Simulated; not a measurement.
# Energy of InP along an even scaling of the cell

System: InP (F-43m, 2 atoms in the cell).
Method: Kohn-Sham DFT of a periodic cell, wPBEh, built-in PAW, no spin polarisation.

The 5 runs differ only in the geometry, by an even scaling of the cell at fixed fractional positions. The structure derives from an entry of the Crystallography Open Database.

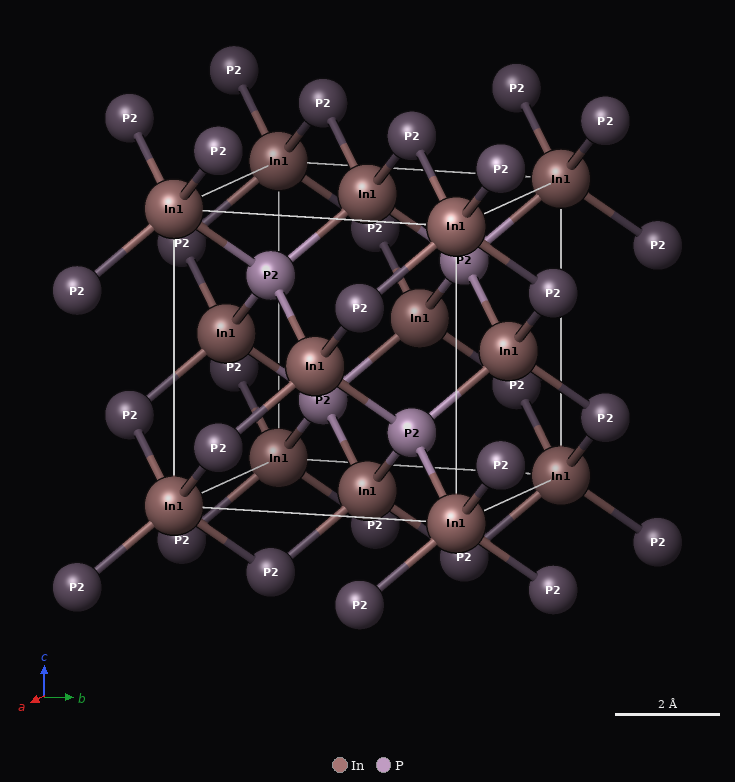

Figure 1. The structure of run 3 (ball-and-stick view of the cell 4 times as large as that of the calculation, set on its symmetry axes, seen slightly off an axis; neighbours outside the cell are drawn fainter; atoms are numbered from 1 in the order of the input).

### Input of run 3
```yaml
crystal:
  lattice:
    - [0.0, 2.9108316221, 2.9108316221]
    - [2.9108316221, 0.0, 2.9108316221]
    - [2.9108316221, 2.9108316221, 0.0]
  atoms:
    - { symbol: In, position: [0.0, 0.0, 0.0] }
    - { symbol: P, position: [0.75, 0.75, 0.75] }
hamiltonian:
  xc: wpbeh
  pseudopotentials: { kind: paw }
kpoints:
  mp_grid: { grid: [4, 4, 4] }
scf:
  occupations: { method: fermi_dirac, width: 0.05 }
output:
  forces: true
  stress: true
  eigenvalues: true
```

Command:
```bash
dft run input.yaml --threads 2 --pin off --max-ram 5632MiB --backend cpu --events-out ev --progress --plain --runs-dir out
```

Lattice vectors (Å) and fractional positions of run 3:
```
   0.000000    2.910832    2.910832
   2.910832    0.000000    2.910832
   2.910832    2.910832    0.000000
In  0.000000  0.000000  0.000000
P   0.750000  0.750000  0.750000
```

Run 2 differs from it as follows:
```diff
-    - [0.0, 2.9108316221, 2.9108316221]
-    - [2.9108316221, 0.0, 2.9108316221]
-    - [2.9108316221, 2.9108316221, 0.0]
+    - [0.0, 2.8908937935, 2.8908937935]
+    - [2.8908937935, 0.0, 2.8908937935]
+    - [2.8908937935, 2.8908937935, 0.0]
```

### Results, with one run withheld

| run | volume per atom (Å³) | free energy per atom, from the lowest run given (meV) | pressure (GPa) | gap on the mesh (eV) |
| --- | --- | --- | --- | --- |
| 1 | 23.657 | 45.47 | 7.37 | 1.85 |
| 2 | 24.160 | ? | ? | ? |
| 3 | 24.663 | 11.75 | 3.49 | 1.60 |
| 4 | 25.670 | 0.00 | 0.36 | 1.35 |
| 5 | 26.173 | 1.00 | −0.97 | 1.22 |

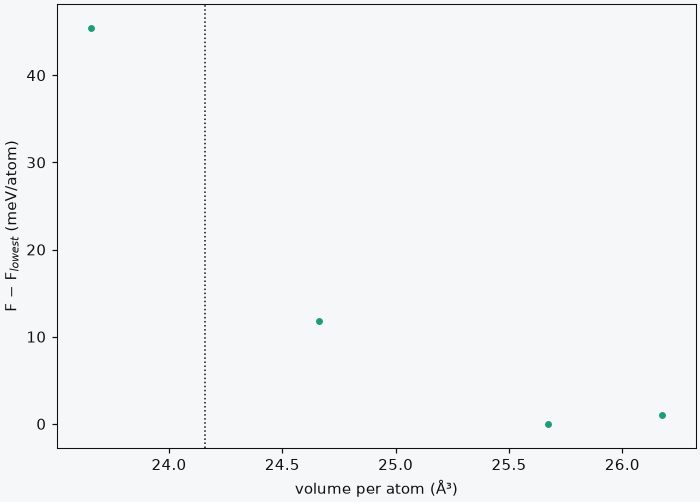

Figure 2. Free energy per atom of the runs given; the dotted line marks run 2.

Fit the runs given and predict run 2.

A quadratic polynomial in V^(−2/3) (the Birch–Murnaghan form), fitted to the 4 runs given, misses them by at most 0.04 meV per atom. With x = V^(−2/3) − 0.11693 Å⁻², it reads F = 5.4452 + 4708 x + 9.8569e+05 x² (meV per atom). At run 2 it gives 25.61 meV per atom, and the run itself gives 25.53. The slope of the fit gives a pressure −dF/dV of 5.33 GPa there, and the run prints 5.32 GPa. The fit has its minimum at 25.796 Å³ per atom, where V d²F/dV² gives 71.4 GPa: the bulk modulus at this level, since symmetry fixes the shape and the positions. The gap on the mesh goes, without turning, from 1.85 eV in run 1 to 1.22 eV in run 5; run 2 has 1.72 eV. These are gaps of this functional on this mesh, which can miss the band edges; they aren't the measured gap.

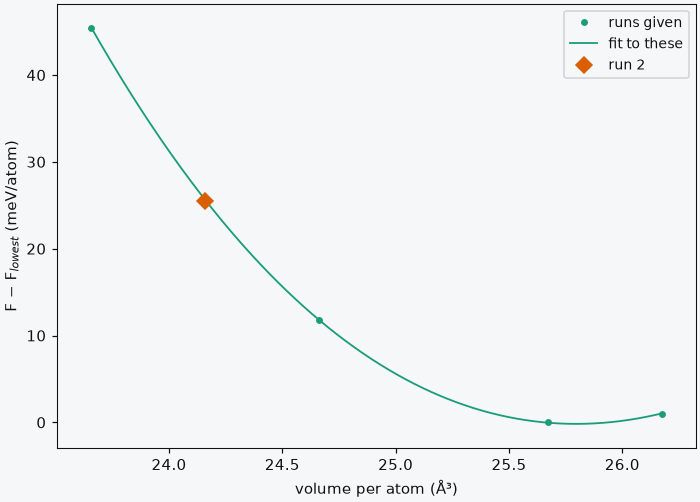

Figure 3. The fit and the withheld run.

### Output, shortened to warnings, some set-up lines, iterations and results (run 2)
```
Warning: output.stress: scf.convergence.dr2_threshold = 1e-7 eV (the SCF's general default) is looser than the 2e-10 eV advised for a printed stress (1e-10 eV for each atom of the cell: 2). What an SCF threshold leaves in a stress goes as its square root, and in the free energy as the threshold itself, and one threshold admits the most on a small cell: of the crystals measured, under no hybrid …
Warning: output.stress: scf.exx.energy_threshold = 1e-6 eV is looser than the 2e-8 eV advised for a stress under a hybrid functional (1e-8 eV for each atom of the cell: 2). Every SCF of the exchange loop can meet its threshold on dr2 while the loop round them stops early: no threshold on dr2 bounds what that leaves in the stress. Set scf.exx.energy_threshold to 2e-8 eV or tighter. The threshold …
Basis set: ecut = 420 eV, 941 PW (Γ), exchange–correlation on 60×60×60 points (8 copies of the dense FFT grid, shifted against one another)
Symmetry: 24 space group operations
k-points: 8 of 64 (time reversal used)
Initial density: superposition of atomic densities (neutral atoms: chi_scale 0, normalization atom), corrected by the library's trained network
[...]
SCF iter   1: F=—  HF=-6351.517612 eV  |F-HF|=—  |Δ(HF+E_count)|=         —  Δρ=8.26e-4  dr2=2.67e-4  ethr=1.77e-3  ⟨swp⟩=8.0  Hψ=497  notcnv=0
SCF iter   2: F=-6351.517886 eV  HF=-6351.517861 eV  |F-HF|=2.48e-5  |Δ(HF+E_count)|=   2.49e-4  Δρ=3.01e-4  dr2=4.02e-5  ethr=1.48e-6  ⟨swp⟩=4.4  Hψ=342  notcnv=0
SCF 1 stopped early in 2 iterations: F = -6351.517886 eV  dr2 = 4.02e-5
SCF iter   1: F=—  HF=-6356.073759 eV  |F-HF|=—  |Δ(HF+E_count)|=         —  Δρ=5.26e-3  dr2=8.11e-3  ethr=2.23e-6  ⟨swp⟩=6.6  Hψ=556  notcnv=0
SCF iter   2: F=—  HF=-6356.071563 eV  |F-HF|=—  |Δ(HF+E_count)|=   2.20e-3  Δρ=1.53e-3  dr2=1.19e-3  ethr=2.23e-6  ⟨swp⟩=4.0  Hψ=320  notcnv=0
SCF iter   3: F=—  HF=-6356.076101 eV  |F-HF|=—  |Δ(HF+E_count)|=   4.54e-3  Δρ=1.15e-3  dr2=3.55e-4  ethr=2.23e-6  ⟨swp⟩=4.0  Hψ=299  notcnv=0
SCF iter   4: F=—  HF=-6356.076019 eV  |F-HF|=—  |Δ(HF+E_count)|=   8.27e-5  Δρ=2.04e-4  dr2=1.72e-5  ethr=7.48e-8  ⟨swp⟩=3.4  Hψ=432  notcnv=0
SCF iter   5: F=-6356.076068 eV  HF=-6356.076068 eV  |F-HF|=5.59e-7  |Δ(HF+E_count)|=   4.96e-5  Δρ=9.95e-5  dr2=2.74e-6  ethr=6.71e-8  ⟨swp⟩=4.0  Hψ=231  notcnv=0
SCF 2 stopped early in 5 iterations: F = -6356.076068 eV  dr2 = 2.74e-6
SCF iter   1: F=—  HF=-6356.075968 eV  |F-HF|=—  |Δ(HF+E_count)|=         —  Δρ=3.62e-5  dr2=3.93e-7  ethr=3.31e-7  ⟨swp⟩=5.5  Hψ=285  notcnv=0
SCF iter   2: F=—  HF=-6356.075969 eV  |F-HF|=—  |Δ(HF+E_count)|=   3.18e-7  Δρ=1.49e-5  dr2=7.95e-8  ethr=1.97e-9  ⟨swp⟩=4.0  Hψ=296  notcnv=0
SCF iter   3: F=-6356.075969 eV  HF=-6356.075969 eV  |F-HF|=2.66e-9  |Δ(HF+E_count)|=   1.69e-8  Δρ=6.62e-6  dr2=1.07e-8  ethr=3.52e-10  ⟨swp⟩=2.6  Hψ=191  notcnv=0  defer=5
SCF 3 converged in 3 iterations: F = -6356.075969 eV  dr2 = 1.07e-8
  Residual-converged pass: ⟨swp⟩=3.4  Hψ=252  notcnv=0  max |occ|·‖R‖ = 2.4e-6 eV (tolerance 2.4e-6 eV)  dr2=1.05e-8  dr2_onsite=3.40e-10  max |Δocc| = 1.1e-14
hybrid outer 2: dexx = +1.966e-7 eV, tail = 2.35e-8 eV, Δε = 1.07e-3 eV (about 7.17e-5 eV left of the loop's levels)
hybrid SCF converged: 2 outer / 8 inner (+2 warm-up), last move |dexx| = 1.97e-7 eV, tail = 2.35e-8 eV
Stability not checked: this state was not tested for a lower state beside it, because the functional holds exact exchange (a hybrid, or Hartree-Fock), whose exchange loop this test does not read (fock_operator; see scf.lower_state_search)
Free energy (F): -6356.075968 eV
Frozen-core exchange: fock
Harris-Foulkes:  -6356.075969 eV  (|F-HF|=2.66e-9)
Internal energy: -6356.075968 eV  (E = F + TS)
E sigma→0 (E₀):  -6356.075968 eV
Fermi energy:    8.023344 eV
--- Per-component energies (eV) ---
  E_band       = -72.149550
  E_kinetic    = 315.807048
  E_local      = -1374.195673  (includes V_loc(G=0)·N_el)
  E_nonlocal   = 400.748029
  E_hartree    = 544.475922
  E_xc         = -221.413855
  E_vxc        = -129.051179  (∫ρ·V_xc dr)
  E_exx        = -40.643310  (= α·E_x^exact, valence–valence)
  E_paw        = -4743.861113  (= ΣΔE_a)
  E_vpaw       = -293.122910  (= ΣTr[D̂ρ^β])
  E_aug_tail   = 0.000030  (compensation charges beyond the density's cutoff)
  E_ewald      = -1237.432396
  E_core_change = 0.439345  (= ΣΔE_core)
  E_smearing   = -0.000000  (= −TS)
  E_closure    = 0.000004  (closes the sum)
  Σ components = -6356.075968   (vs F -6356.075968, Δ=-9.09e-13)
--- Forces (eV/Å), atoms counted from 1 ---
  atom   1  In    -0.00000000     0.00000000     0.00000000
  atom   2  P      0.00000000     0.00000000    -0.00000000
  max |Σ_I F_I| component: 1.85e-16 eV/Å
--- Stress (GPa, compression-positive) ---
        5.322058      -0.000000      -0.000000
       -0.000000       5.322058       0.000000
       -0.000000       0.000000       5.322058
  P = ⅓ Tr σ = 5.3221 GPa (53.221 kbar)
```

The program warns: the exchange loop's threshold is looser than advised for the stress; the SCF threshold is looser than advised for the printed stress.

Time and hardware: 5 timed runs behind this (wPBEh single point; inputs of 2 atoms) needed 8.6 to 9.6 s of wall time each (median 9.2 s), on 2 threads of Arm Neoverse V1. The hosts were shared, so the times are rough. The program was a development build.
